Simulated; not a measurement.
# Charge states of V_O(2) in ZnWO₄

An O vacancy (V_O(2)) in ZnWO₄ (P2/c), in a supercell of 48 atoms. The total energies were computed with LDA, at geometries from PBEsol. The number in brackets tells inequivalent sites apart, in the order of the run's input. Formation energies are given with chemical potentials of the pure elements. For O this is the O-rich limit, where the defect costs the most; other conditions shift all charge states alike. The solid line is the lowest formation energy, dotted lines continue each charge state, and the slope is the charge.

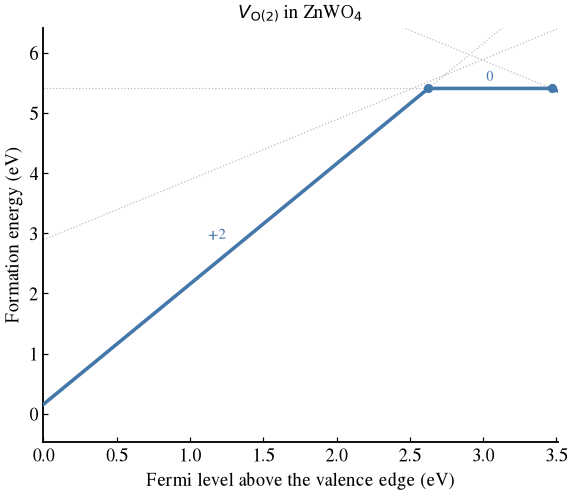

As the Fermi level rises through the gap, the lowest state goes +2 → 0 → −1. The transition levels are ε(+2/0) = 2.63 eV and ε(0/−1) = 3.47 eV above the valence edge. +1 is never the lowest state: the defect goes from +2 straight to 0, which is called negative-U behaviour. ε(0/−1) lies so close to a band edge that a cell of 48 atoms can't tell it from a shallow level.

Charge states from +2 to −1 were run. The corrections for finite cell size reach 0.22 eV. The gap of 3.51 eV is that of LDA, which is as a rule too small; with a hybrid functional levels can move by an eV or more too.

Wall times in the study that this comes from, which may hold more runs than are used here, all on 4 threads of Arm Neoverse V2, shared host:

| run | level | formula | atoms | charge | k-mesh | cutoff | wall time |
| --- | --- | --- | --- | --- | --- | --- | --- |
| SCF | LDA, spin-polarised | Zn8W8O31 | 47 | -1 | 1×1×1 | 420 eV | 12 s |
| SCF | LDA | Zn8W8O31 | 47 | 0 | 1×1×1 | 420 eV | 4.3 s |
| SCF | LDA, spin-polarised | Zn8W8O31 | 47 | +1 | 1×1×1 | 420 eV | 12 s |
| SCF | LDA | Zn8W8O31 | 47 | +2 | 1×1×1 | 420 eV | 4.7 s |
| SCF | LDA | ZnWO4 | 48 | 0 | 1×1×1 | 420 eV | 5.5 s |
| place-levels (post-processing) | LDA | Zn8W8O31 | 47 | 0 | – | – | 0.3 s |

Each time is that of one step. Some steps read the files of earlier runs, which need not all be listed here.
